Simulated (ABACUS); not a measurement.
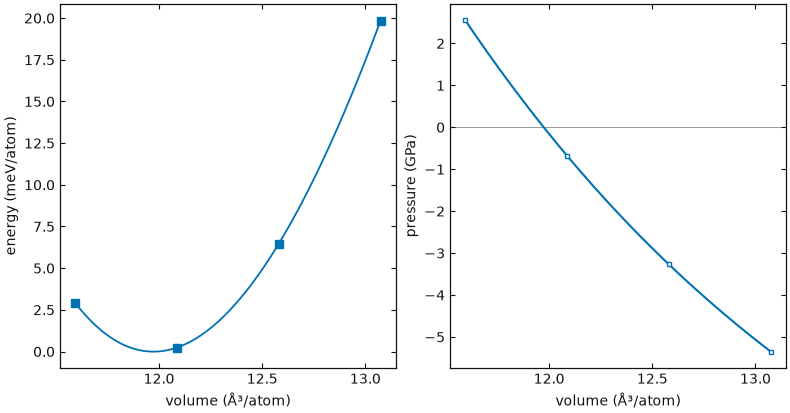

The picture above shows the energy and pressure against volume for NaMgF₃, space group Pm-3m (No. 221).

The given structure:
```
Mg Na F
1.0
     3.95084    0.00000    0.00000
     0.00000    3.95084    0.00000
     0.00000    0.00000    3.95084
Mg Na F
1 1 3
Direct
  0.50000 0.50000 0.50000
  0.00000 0.00000 0.00000
  0.00000 0.50000 0.50000
  0.50000 0.00000 0.50000
  0.50000 0.50000 0.00000
```

Computed with ABACUS 3.10.1: DFT in plane waves or numerical atomic orbitals with pseudopotentials, no spin polarisation; energies at scaled volumes of the given cell, shape and fractions fixed, counted from the fit's minimum, third-order Birch-Murnaghan fit. Level: PBEsol.

k mesh 6×6×6; occupations Fermi–Dirac; smearing width 0.05 eV; potentials unnamed-code NC PBE; wave cutoff 1333 eV; density cutoff 5333 eV; program settings basis pw.

Question: What equilibrium volume and bulk modulus follow from the curve?

Answer: A third-order Birch–Murnaghan fit gives V0 = 11.97 Å³/atom, B0 = 73.6 GPa and B′ = 4.3.

Question: How does the pressure vary with volume?

Answer: It falls from 2.55 GPa at volume 11.59 Å³/atom to −5.35 GPa at 13.07 Å³/atom, and changes sign near 11.98 Å³/atom.

Timing: 5 timed runs behind this (PBEsol equation of state; inputs of 5 atoms) took 14 to 67 s of wall time each (median 17 s), on 4 MPI ranks of Intel Xeon Platinum 8259CL (Skylake/Cascade Lake). Launch command: `OMP_NUM_THREADS=1 mpirun -np 4 abacus > log`. The hosts were shared with other jobs.
